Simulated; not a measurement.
# AlH (singlet): one geometry, many settings

Aim: run AlH (singlet) at one geometry under a spread of methods and options, and see what each costs and gives.

The runs use an electronic-structure code, Gaussian basis; the settings change from run to run.

10 further runs of the same task are left out: 2 for a known fault of the program, 2 that didn't finish, 6 set aside as unsound or not needed.

## (1) The system

The geometry is a PBE0/def2-TZVP stationary point (not a proven minimum).

2 atoms, charge 0, spin multiplicity 1.

Atoms are counted from 1 here; the program's logs count them from 0.

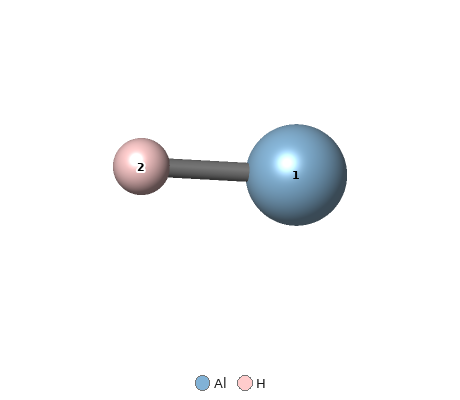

The geometry (aluminium light blue, hydrogen pink); atoms are numbered from 1 in the order of the file.

## (2) HF/x2c-TZVPPall

in.yaml reads:

```yaml
crystal:
  periodic: [false, false, false]
  atoms:
    - {symbol: Al, position_ang: [0.000000, 0.000000, 0.000000]}
    - {symbol: H, position_ang: [0.000000, 0.000000, 1.664886]}
basis:
  gaussian: {orbitals: x2c-TZVPPall}
magnetization: {spin_polarized: true, initial_magnetization: 0}
hamiltonian: {xc: hf}
output: {orbitals: {seedname: orbitals}}
```

Launch:

```
dft run in.yaml --threads 1 --pin off --events-out ev --progress --plain --max-ram 2393MiB
```

Output:

```text
Functional definition: HF
  name "HF"
  cite "Fock, Z. Phys. 61, 126 (1930) doi:10.1007/BF01340294"
  parent pbe
  exchange = exact_x
  correlation = 0
393 factors; their error is unknown
mean field evaluation 1: about -6609.0546 eV, gradient 4.8e0 eV
mean field evaluation 2: about -6609.3408 eV, gradient 1.4e0 eV
mean field evaluation 4: about -6609.3693 eV, gradient 6.8e-2 eV
mean field evaluation 8: about -6609.4663 eV, gradient 1.0e-5 eV
mean field evaluation 16: about -6609.4757 eV, gradient 3.9e-1 eV
mean field evaluation 32: about -6609.4663 eV, gradient 4.9e-6 eV
mean field evaluation 64: about -6609.4663 eV, gradient 1.3e-2 eV
mean field -6609.47771853 eV, -242.8938260911 hartree, gradient 2.1e-5 eV, S^2 0.153019; 4 other end points of the search recorded, 0 dependent functions left out
reference -6609.47771853 eV, -242.8938260911 hartree; 7, 7 occupied and 49, 49 virtual orbitals, 393 factors
Total energy: -6609.47771853 eV, -242.8938260911 hartree
Relativity: scalar
```

Wall time 0.51 s (1 thread of Arm Neoverse V2, shared host).

From the report: ⟨S²⟩ of the determinant 0.153 (pure singlet: 0.00).

## (3) CISD/x2c-TZVPPall

in.yaml reads:

```yaml
crystal:
  periodic: [false, false, false]
  atoms:
    - {symbol: Al, position_ang: [0.000000, 0.000000, 0.000000]}
    - {symbol: H, position_ang: [0.000000, 0.000000, 1.664886]}
basis:
  gaussian: {orbitals: x2c-TZVPPall, point_charges: [{charge: 0.50, position_ang: [3.969, -0.867, 0.618]}]}
correlation: {active_space: {ras: {orbitals: [2, 0, 49], electrons: 4, max_holes: 2, max_particles: 2}, fixed_orbitals: true}}
output: {forces: true}
```

The command is unchanged.

Output:

```text
Functional definition: HF
  name "HF"
  cite "Fock, Z. Phys. 61, 126 (1930) doi:10.1007/BF01340294"
  parent pbe
  exchange = exact_x
  correlation = 0
319 factors; integrals over basis functions are off by at most 1.2e-3 eV
mean field evaluation 1: about -6609.0989 eV, gradient 6.9e0 eV
mean field evaluation 2: about -6609.0999 eV, gradient 6.9e0 eV
mean field evaluation 4: about -6609.4163 eV, gradient 5.0e-1 eV
mean field evaluation 8: about -6609.4182 eV, gradient 1.1e-3 eV
mean field -6609.41818065 eV, -242.8916381143 hartree, gradient 1.2e-6 eV, S^2 0.000000; 0 other end points of the search recorded, 0 dependent functions left out
reference -6609.41818065 eV, -242.8916381143 hartree; 7, 7 occupied and 49, 49 virtual orbitals, 319 factors
state -6611.59222229 eV, -242.9715326709 hartree
the calculation of the forces begins
Total energy: -6611.59222229 eV, -242.9715326709 hartree
Relativity: scalar
Atom 0 at     0.000000     0.000000     0.000000 Å, force    -0.011978     0.002617     0.155740 eV/Å
Atom 1 at     0.000000     0.000000     1.664886 Å, force    -0.006610     0.001444    -0.155862 eV/Å
Dipole moment:    -0.173038     0.037799    -0.054973 e Å
```

Run time: 1.4 s. Hardware: 1 thread of Arm Neoverse V2, shared host; peak memory 0.34 GiB.

From the report: 12,153 determinants.

## (4) CISDT/def2-SVPD

in.yaml reads:

```yaml
crystal:
  periodic: [false, false, false]
  atoms:
    - {symbol: Al, position_ang: [0.000000, 0.000000, 0.000000]}
    - {symbol: H, position_ang: [0.000000, 0.000000, 1.664886]}
basis:
  gaussian: {orbitals: def2-SVPD}
hamiltonian: {pseudopotentials: {relativity: none}}
correlation: {active_space: {ras: {orbitals: [2, 0, 25], electrons: 4, max_holes: 3, max_particles: 3}, fixed_orbitals: true}}
accuracy: high
scf: {lower_state_search: off}
```

Same command.

Output:

```text
Functional definition: HF
  name "HF"
  cite "Fock, Z. Phys. 61, 126 (1930) doi:10.1007/BF01340294"
  parent pbe
  exchange = exact_x
  correlation = 0
these checks for a lower state are left out or cut short: stability, starts, cluster_reference, orbital_swaps, neighbouring_geometries, increment
504 factors; integrals over basis functions are off by at most 3.2e-9 eV
mean field evaluation 1: about -6595.0433 eV, gradient 6.3e0 eV
mean field evaluation 2: about -6595.0440 eV, gradient 6.3e0 eV
mean field evaluation 4: about -6595.3335 eV, gradient 3.7e-1 eV
mean field evaluation 8: about -6595.3349 eV, gradient 5.4e-5 eV
mean field -6595.33490492 eV, -242.3740872772 hartree, gradient 1.3e-8 eV, S^2 0.000000; 0 other end points of the search recorded, 0 dependent functions left out
reference -6595.33490492 eV, -242.3740872772 hartree; 7, 7 occupied and 25, 25 virtual orbitals, 504 factors
state -6597.36285622 eV, -242.4486131129 hartree
Total energy: -6597.36285622 eV, -242.4486131129 hartree
Checks for a lower state left out: stability, starts, cluster_reference, orbital_swaps, neighbouring_geometries, increment
```

Run time: 0.6 s. Hardware: 1 thread of Arm Neoverse V2, shared host.

From the report: 8,997 determinants.

## (5) CCSDT on UHF/cc-pVTZ-DK

in.yaml reads:

```yaml
crystal:
  periodic: [false, false, false]
  atoms:
    - {symbol: Al, position_ang: [0.000000, 0.000000, 0.000000]}
    - {symbol: H, position_ang: [0.000000, 0.000000, 1.664886]}
basis:
  gaussian: {orbitals: cc-pVTZ-DK}
magnetization: {spin_polarized: true, initial_magnetization: 0}
correlation: {method: ccsdt, electrons: outside_noble_gas}
accuracy: high
```

Launched as before.

Output:

```text
Functional definition: HF
  name "HF"
  cite "Fock, Z. Phys. 61, 126 (1930) doi:10.1007/BF01340294"
  parent pbe
  exchange = exact_x
  correlation = 0
629 factors; integrals over basis functions are off by at most 3.7e-9 eV
mean field evaluation 1: about -6609.2532 eV, gradient 4.7e0 eV
mean field evaluation 2: about -6609.2544 eV, gradient 4.8e0 eV
mean field evaluation 4: about -6609.5663 eV, gradient 3.1e-1 eV
mean field evaluation 8: about -6609.5679 eV, gradient 2.4e-4 eV
mean field evaluation 16: about -6609.5772 eV, gradient 3.5e-1 eV
mean field evaluation 32: about -6609.5679 eV, gradient 2.2e-3 eV
mean field evaluation 64: about -6609.5792 eV, gradient 3.0e-8 eV
mean field evaluation 96: about -6607.4183 eV, gradient 2.7e0 eV
mean field evaluation 128: about -6607.6033 eV, gradient 6.1e-3 eV
mean field -6609.57922918 eV, -242.8975565385 hartree, gradient 3.0e-8 eV, S^2 0.152807; 6 other end points of the search recorded, 0 dependent functions left out
determinant -6609.57922918 eV, -242.8975565385 hartree, with singles and doubles -6611.87555230 eV, -242.9819448569 hartree
determinant -6607.60328322 eV, -242.8249418638 hartree, with singles and doubles -6609.55263568 eV, -242.8965792454 hartree
determinant -6609.56785402 eV, -242.8971385091 hartree, with singles and doubles -6611.89079675 eV, -242.9825050800 hartree
determinant -6609.57922918 eV, -242.8975565385 hartree, with singles and doubles -6611.80809301 eV, -242.9794657737 hartree
determinant -6609.56785402 eV, -242.8971385091 hartree, with singles and doubles -6611.80965418 eV, -242.9795231457 hartree
5 core orbitals not correlated: weight in the atoms' cores, before any rotation towards them, 1.000 or more for the frozen orbitals, at most 0.000 for the correlated occupied ones
reference -6609.56785402 eV, -242.8971385091 hartree; 2, 2 occupied and 41, 41 virtual orbitals, 629 factors
second order -1.68804606 eV of doubles, -0.00000000 eV of singles
cycle   1  -2.03604635 eV  change   -3.5e-1 eV  update   6.6e-2
cycle   2  -2.28164165 eV  change   -2.5e-1 eV  update   3.2e-2
cycle   3  -2.28806617 eV  change   -6.4e-3 eV  update   7.8e-3
cycle   4  -2.29195810 eV  change   -3.9e-3 eV  update   3.0e-3
cycle   5  -2.29133512 eV  change    6.2e-4 eV  update   9.0e-4
cycle   6  -2.29086311 eV  change    4.7e-4 eV  update   3.4e-4
cycle   7  -2.29102693 eV  change   -1.6e-4 eV  update   1.4e-4
cycle   8  -2.29103771 eV  change   -1.1e-5 eV  update   5.0e-5
cycle   9  -2.29100902 eV  change    2.9e-5 eV  update   1.2e-5
cycle  10  -2.29101061 eV  change   -1.6e-6 eV  update   3.7e-6
cycle  11  -2.29101035 eV  change    2.5e-7 eV  update   1.2e-6
cycle  12  -2.29101040 eV  change   -4.7e-8 eV  update   3.3e-7
cycle  13  -2.29101024 eV  change    1.6e-7 eV  update   1.0e-7
cycle  14  -2.29101015 eV  change    9.0e-8 eV  update   3.6e-8
cycle  15  -2.29101017 eV  change   -1.6e-8 eV  update   2.0e-8
cycle  16  -2.29101013 eV  change    3.9e-8 eV  update   2.3e-8
cycle  17  -2.29101011 eV  change    1.6e-8 eV  update   9.1e-9
cycle  18  -2.29101011 eV  change    6.5e-9 eV  update   3.3e-9
cycle  19  -2.29101011 eV  change  -2.8e-10 eV  update  8.1e-10
cycle  20  -2.29101011 eV  change  -2.2e-10 eV  update  2.4e-10
Total energy: -6611.85886412 eV, -242.9813315777 hartree
Relativity: scalar
```

It took 6 s on 1 thread of Arm Neoverse V2, shared host.

From the report: ⟨S²⟩ of the determinant 0.000 (pure singlet: 0.00); correlation -2.2910 eV; T1 0.013; largest double amplitude 0.09.

## (6) The runs in one table

| level | correlated | functions | energy (eV) | time |
| --- | --- | --- | --- | --- |
| HF/x2c-TZVPPall |  | 56 | -6609.4777 | 0.51 s |
| CISD/x2c-TZVPPall (beside a point charge) | valence | 56 | -6611.5922 | 1.4 s |
| CISDT/def2-SVPD | outside noble gas | 32 | -6597.3629 | 0.6 s |
| CCSDT on UHF/cc-pVTZ-DK | outside noble gas | 48 | -6611.8589 | 6 s |

## (7) Outcome

| quantity | value |
| --- | --- |
| runs | 4 |
| quickest | HF/x2c-TZVPPall, 0.51 s |
| slowest | CCSDT on UHF/cc-pVTZ-DK, 6 s |

**Reading.** Total energies in different bases, with other cores or another treatment of relativity can't be set against each other. CCSDT on UHF/cc-pVTZ-DK took 12 times as long as HF/x2c-TZVPPall; the jobs differ in more than the method.
